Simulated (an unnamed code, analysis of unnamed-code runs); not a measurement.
# InS(001): segregation of Mg_In, part 2 of 3

Question: does neutral Mg_In prefer the (001) surface of InS or the inside, and by how much? The same defect is put at one site in each of several layers from the top towards the middle of one slab. Model: a cell of 48 host atoms with 1 In taken out and 1 Mg put in.

unnamed code; plane-wave PAW DFT, PBEsol; a slab with vacuum, neutral defects.

So far. Step 2 (The clean slab): On a dense mesh the slab's energy differs by 14 meV an atom, so the sampling is kept; the layers are compared at one sampling, where most of this error should cancel, which was not tested. Step 3 (Does the supercell reconstruct?): Atoms end at most 1.52 Å from the small cell's positions: the larger cell lets the slab distort, and the defects are built on the new structure.

### Step 4. The defect, layer by layer

Level of this step: plane-wave PAW DFT, PBEsol, periodic cell with vacuum; relaxation of a neutral defect in a slab (unnamed code).

Each layer's defect is relaxed from random displacements. Layer 1 is shown in full.

layer1_M1.relax/input.yaml

```yaml
crystal:
  lattice:
    - [11.864796, 0.0, 0.0]
    - [0.0, 9.413942, 0.0]
    - [0.0, 0.0, 21.0]
  atoms:
    - { symbol: In, position: [0.15619366, 0.29692748, 0.56183803] }
    - { symbol: In, position: [0.1570361, 0.20752587, 0.4282808] }
    - { symbol: In, position: [0.32907056, 0.0239455, 0.67222092] }
    - { symbol: In, position: [0.33335197, 0.50387677, 0.32827043] }
    - { symbol: S, position: [0.15992955, 0.19438183, 0.68414662] }
    - { symbol: S, position: [0.16452357, 0.33276532, 0.31153859] }
    - { symbol: S, position: [0.31620403, 0.46631145, 0.59357145] }
    - { symbol: S, position: [0.32472207, 0.04610785, 0.41024183] }
    - { symbol: In, position: [0.17249605, 0.84118524, 0.55397018] }
    - { symbol: In, position: [0.17444353, 0.67765764, 0.4440339] }
    - { symbol: In, position: [0.29012693, 0.43829854, 0.71962013] }
    - { symbol: In, position: [0.37494452, 0.93591061, 0.29908343] }
    - { symbol: S, position: [0.17545808, 0.82209804, 0.6778228] }
    - { symbol: S, position: [0.20005459, 0.73648696, 0.32696712] }
    - { symbol: S, position: [0.34022454, 1.01002546, 0.55519511] }
    - { symbol: S, position: [0.3349013, 0.49472656, 0.44601739] }
    - { symbol: In, position: [0.48616511, 0.31265735, 0.56771995] }
    - { symbol: In, position: [0.49015868, 0.20629663, 0.43709248] }
    - { symbol: In, position: [0.64920428, 0.03309344, 0.66978676] }
    - { symbol: In, position: [0.664091, 0.47842978, 0.32879886] }
    - { symbol: S, position: [0.48826673, 0.20583529, 0.68612283] }
    - { symbol: S, position: [0.49405326, 0.30983954, 0.31586523] }
    - { symbol: S, position: [0.6608107, 0.45852979, 0.59496346] }
    - { symbol: S, position: [0.64894859, 0.03660363, 0.40708763] }
    - { symbol: In, position: [0.50494915, 0.83443423, 0.55468836] }
    - { symbol: In, position: [0.50610192, 0.65998856, 0.44758763] }
    - { symbol: Mg, position: [0.6714899, 0.58717778, 0.70829551] }
    - { symbol: In, position: [0.62812571, 1.06504911, 0.28079855] }
    - { symbol: S, position: [0.51559074, 0.82088499, 0.67782843] }
    - { symbol: S, position: [0.50959441, 0.68205102, 0.32452142] }
    - { symbol: S, position: [0.67559331, 0.99791747, 0.55408453] }
    - { symbol: S, position: [0.67311518, 0.48964398, 0.44635505] }
    - { symbol: In, position: [0.82296657, 0.28857877, 0.56817021] }
    - { symbol: In, position: [0.81999399, 0.18815973, 0.43470961] }
    - { symbol: In, position: [0.99980595, -0.00067349, 0.67171515] }
    - { symbol: In, position: [0.98289071, 0.46430351, 0.328001] }
    - { symbol: S, position: [0.8290255, 0.16672493, 0.68643318] }
    - { symbol: S, position: [0.82099344, 0.29224715, 0.31480052] }
    - { symbol: S, position: [0.98784101, 0.45337532, 0.58746137] }
    - { symbol: S, position: [0.99326351, 0.03874142, 0.40516885] }
    - { symbol: In, position: [0.84325854, 0.8254458, 0.55426364] }
    - { symbol: In, position: [0.8396184, 0.6634873, 0.4438986] }
    - { symbol: In, position: [1.0401607, 0.56373245, 0.69803869] }
    - { symbol: In, position: [0.99982399, 0.91328273, 0.2912675] }
    - { symbol: S, position: [0.8679137, 0.76494606, 0.67105948] }
    - { symbol: S, position: [0.84580188, 0.67472946, 0.32011801] }
    - { symbol: S, position: [1.00272704, 1.01000826, 0.55405189] }
    - { symbol: S, position: [1.01046512, 0.50012828, 0.44303555] }
basis:
  ecutwfc: 420
  xc_grid: 2
hamiltonian:
  xc: pbesol
kpoints:
  mp_grid: { grid: [1, 1, 1] }
magnetization:
  spin_polarized: true
  initial_magnetization: 1
  spin_locking: { lock_magnetization: hard }
scf:
  occupations: { method: fermi_dirac, width: 0.01 }
  max_iter: 100
output:
  forces: true
relax:
  f_tol: 0.03
  max_steps: 90
  random_displacement: { amplitude: 0.05, seed: 2433 }
```

Run with:

```console
$ dft run input.yaml --threads 4 --pin off --max-ram 18841MiB --backend cpu --events-out ev --progress --plain --runs-dir out
```

Numbers of over 12 decimals in the logs are rounded to 6 here.

Log:

```text
[...]
Crystal: 48 atoms, lattice volume = 2345.585 Å³
Basis set: ecut = 420 eV, 45839 PW (Γ), exchange–correlation on 160×128×288 points (8 copies of the dense FFT grid, shifted against one another)
Bands: 275, of which v1, the nominal top of the filled ones, is band 227 counted from 1 (226 counted from 0)
Symmetry: 1 space group operations
k-points: 1
[...]
Starting moments: Σ|m| = 1 μB on 48 of 48 sites
[...]
SCF iter   1: F=—  HF=-150262.672093 eV  |F-HF|=—  |Δ(HF+E_count)|=         —  Δρ=1.36e-2 (↑1.34e-2 ↓1.36e-2)  dr2=4.09e1  dr2_m=9.98e-3  M=1.000 μB ∫|m|=1.020 μB  β_m=0.30  ethr=3.10e-3  ⟨swp⟩=7.0  Hψ=2192  notcnv=0
[...]
spin=Collinear: Resta preconditioning applied to the charge; magnetization (m = ρ↑ − ρ↓) channel mixes plain (no charge-response kernel on spin).
SCF iter   2: F=—  HF=-150253.217239 eV  |F-HF|=—  |Δ(HF+E_count)|=    9.45e0  Δρ=8.05e-3 (↑7.82e-3 ↓8.05e-3)  dr2=1.03e1  dr2_m=6.45e-3  M=1.000 μB ∫|m|=1.025 μB  β_m=0.45  ethr=3.10e-3  ⟨swp⟩=3.0  Hψ=799  notcnv=0  defer=80
[...]
SCF iter  11: F=-150250.568950 eV  HF=-150250.568950 eV  |F-HF|=5.91e-8  |Δ(HF+E_count)|=   1.84e-6  Δρ=2.65e-6 (↑2.57e-6 ↓2.65e-6)  dr2=1.11e-6  dr2_m=3.57e-8  M=1.000 μB ∫|m|=1.138 μB  ethr=1.14e-9  ⟨swp⟩=3.0  Hψ=1096  notcnv=0
SCF 1 converged in 11 iterations: F = -150250.568950 eV  dr2 = 1.11e-6
[...]
relax step   1: F+E_penalty+E_count = -150250.56895014 eV  Δ(F+E_penalty+E_count) = +0.000e0 eV  max|allowed force component| = 1.263e0 eV/Å  Δτ_max = 0.0000 Å  (11 SCF iters, dr2 threshold 2.25e-5 eV, accepted)
[...]
relax step   2: F+E_penalty+E_count = -150251.24444894 eV  Δ(F+E_penalty+E_count) = -6.755e-1 eV  max|allowed force component| = 1.111e0 eV/Å  Δτ_max = 0.1947 Å  (8 SCF iters, dr2 threshold 9.97e-5 eV, accepted)
[...]
relax step   4: F+E_penalty+E_count = -150251.87178865 eV  Δ(F+E_penalty+E_count) = -2.703e-1 eV  max|allowed force component| = 6.203e-1 eV/Å  Δτ_max = 0.1919 Å  (7 SCF iters, dr2 threshold 1.00e-4 eV, accepted)
[...]
relax step   6: F+E_penalty+E_count = -150252.14011852 eV  Δ(F+E_penalty+E_count) = -9.992e-2 eV  max|allowed force component| = 2.331e-1 eV/Å  Δτ_max = 0.2000 Å  (7 SCF iters, dr2 threshold 4.31e-5 eV, accepted)
[...]
relax step   8: F+E_penalty+E_count = -150252.23936165 eV  Δ(F+E_penalty+E_count) = -2.583e-2 eV  max|allowed force component| = 8.514e-2 eV/Å  Δτ_max = 0.1000 Å  (6 SCF iters, dr2 threshold 1.38e-5 eV, accepted)
[...]
relax step  10: F+E_penalty+E_count = -150252.25778050 eV  Δ(F+E_penalty+E_count) = -5.397e-3 eV  max|allowed force component| = 3.635e-2 eV/Å  Δτ_max = 0.0435 Å  (8 SCF iters, accepted)
[...]
relax step  12: F+E_penalty+E_count = -150252.26138102 eV  Δ(F+E_penalty+E_count) = -3.601e-3 eV  max|allowed force component| = 1.452e-2 eV/Å  Δτ_max = 0.0579 Å  (9 SCF iters, accepted)
SCF converged after 9 iterations
Stability checked in part: among states of this total moment the steps that led to this state did not find it unstable. No probe was made; neither looks for a lower state of another moment (fixed_total_moment; see scf.lower_state_search)
Magnetization: 1.0000 μB (227.0000 up, 226.0000 down)
Absolute magnetization: 1.1279 μB (∫|ρ↑−ρ↓|, with the PAW one-centre terms)
[...]
Per-site moments (μB) at R_I (Å): [(0.00677984, 1.043404), (0.010607, 1.047060), (0.00455207, 1.016033), [... 45 left out ...]
Free energy (F): -150252.261381 eV
[...]
Internal energy: -150252.261381 eV  (E = F + TS)
E sigma→0 (E₀):  -150252.261381 eV
Fermi energy:    1.660788 (↑ 1.972374, ↓ 1.402146) eV
[...]
--- Forces (eV/Å), atoms counted from 1 ---
  atom   1  In     0.00162689    -0.00232270    -0.00229625
  atom   2  In    -0.00058502     0.00077284     0.00240926
  [... 16 atoms left out ...]
  atom  19  In     0.00760434    -0.00543220     0.01451922
  [... 1 atom left out ...]
  atom  21  S      0.00873933     0.01136851    -0.00064795
  [... 1 atom left out ...]
  atom  23  S     -0.00495447     0.00098202    -0.00376050
  [... 1 atom left out ...]
  atom  25  In    -0.00827761    -0.00301906    -0.00503551
  [... 1 atom left out ...]
  atom  27  Mg     0.00336350     0.00274701    -0.00368894
  [... 1 atom left out ...]
  atom  29  S      0.01234117     0.00187329    -0.01177437
  [... 7 atoms left out ...]
  atom  37  S     -0.00685435     0.00094875    -0.00531926
  [... 3 atoms left out ...]
  atom  41  In     0.00552762    -0.01014091    -0.01157115
  [... 1 atom left out ...]
  atom  43  In    -0.00539075    -0.00488343    -0.00036691
  [... 1 atom left out ...]
  atom  45  S     -0.01412594     0.00151446     0.00238505
  [... 3 atoms left out ...]
  max |Σ_I F_I| component: 4.04e-5 eV/Å
--- Relaxed structure (12 steps of the walk, 11 accepted, 0 SCFs on fresh bases) ---
  F+E_penalty+E_count = -150252.26138102 eV   max|allowed force component| = 1.452e-2 eV/Å
  atoms:
    - { symbol: In, position: [0.153613, 0.311761, 0.557094] }
    - { symbol: In, position: [0.156139, 0.202647, 0.426525] }
    [... 16 atoms left out ...]
    - { symbol: In, position: [0.647672, 0.030992, 0.673132] }
    [... 1 atom left out ...]
    - { symbol: S, position: [0.478808, 0.191410, 0.691097] }
    [... 1 atom left out ...]
    - { symbol: S, position: [0.658728, 0.405481, 0.613874] }
    [... 1 atom left out ...]
    - { symbol: In, position: [0.504623, 0.832129, 0.557542] }
    [... 1 atom left out ...]
    - { symbol: Mg, position: [0.693118, 0.633192, 0.657793] }
    [... 1 atom left out ...]
    - { symbol: S, position: [0.540880, 0.796092, 0.678697] }
    [... 7 atoms left out ...]
    - { symbol: S, position: [0.828595, 0.160767, 0.692043] }
    [... 3 atoms left out ...]
    - { symbol: In, position: [0.847473, 0.838498, 0.549518] }
    [... 1 atom left out ...]
    - { symbol: In, position: [1.049539, 0.556781, 0.693096] }
    [... 1 atom left out ...]
    - { symbol: S, position: [0.871959, 0.752902, 0.664654] }
    [... 3 atoms left out ...]
```

It took 5.5 min on 4 threads of Arm Neoverse V1, shared host; peak memory 3.5 GiB; 22 min of CPU time.

Step by step:

```csv
step,energy less that of the first step (eV),largest force component (eV/Å)
1,0.0000,1.2629
2,-0.6755,1.1110
3,-1.0325,0.8731
4,-1.3028,0.6203
5,-1.4712,0.3589
6,-1.5712,0.2331
7,-1.6446,0.1809
8,-1.6704,0.0851
9,-1.6834,0.0570
10,-1.6888,0.0364
11,-1.6752,0.1040
12,-1.6924,0.0145
```

Relaxation step 11 was tried and not accepted.

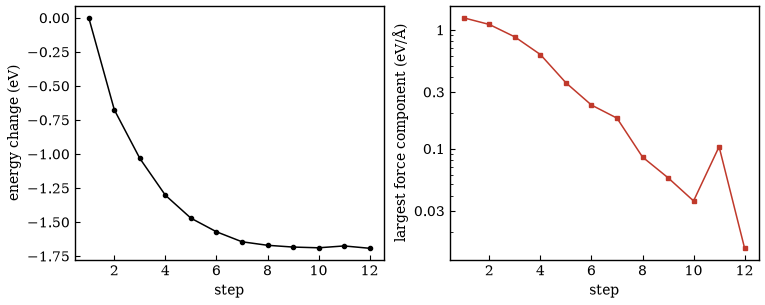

Energy and largest force along the relaxation.

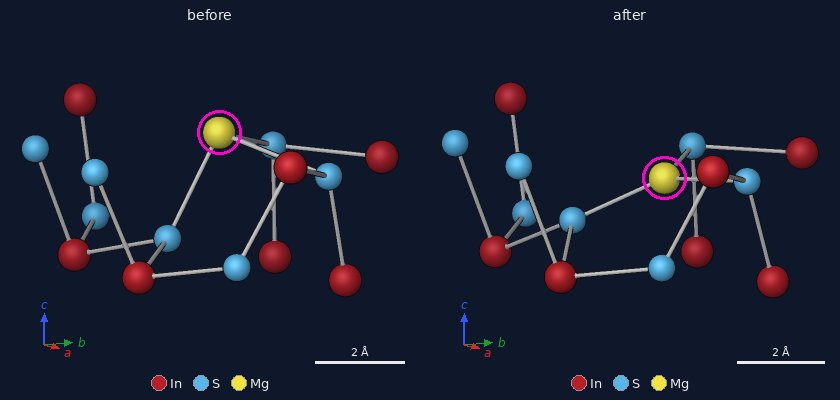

Before and after: the atoms that start within 5 Å of the centre. Mg27, which moves most, is ringed if it is among them.

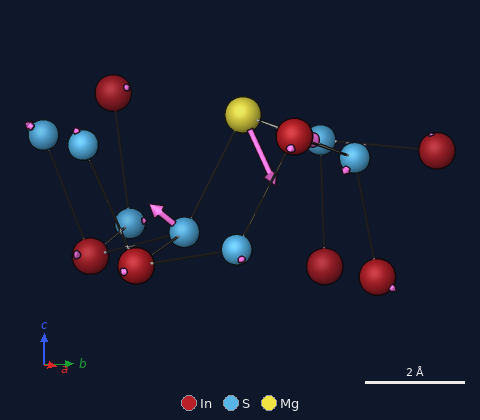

Displacements in the relaxation from the typed sites near the centre, exaggerated, the mean shift taken out; the longest in the cell stands for 1.17 Å.

The atoms that moved most (Å, from the sites as typed, ahead of the random displacement, the mean shift of all atoms taken out):

```csv
atom,dx,dy,dz,length
Mg27,0.258,0.432,-1.058,1.171
S23,-0.023,-0.501,0.400,0.641
S29,0.301,-0.235,0.021,0.383
In3,-0.277,0.198,0.109,0.357
S13,-0.107,0.152,0.229,0.295
S5,-0.138,0.233,-0.010,0.271
S21,-0.111,-0.137,0.107,0.206
In10,0.021,0.155,-0.096,0.184
```

Neighbours of Mg27 at the end:

```csv
atom,distance (Å)
S23,2.369
S45,2.407
S29,2.410
In41,3.501
In25,3.597
In19,3.797
S31,4.082
S39,4.105
```

All relaxations:

```csv
layer,depth (Å),moment (μB),outcome,structures computed,largest displacement from the input (Å),time
1,0.24,1,converged,12,1.17,5.5 min
2,3.19,1,converged,27,1.97,11 min
```

The relaxation ends 35 meV an atom lower than the displaced start, with a largest force component of 0.015 eV/Å.

(Part 2 of 3 ends here.)

[Logs are printed without paths, hosts, clocks, repeated set-up lines and the standing remarks that a program may print on its own settings, such as how far it seeks lower states.]

[Hosts, paths, dates, database ids (printed as entryN), source tags and the programs' standing remarks are cut or masked in the printed files.]

[Maps of the electrostatic potential energy from the unnamed code leave out the sawtooth potential of an applied field or a dipole correction, so their vacuum need not be flat.]
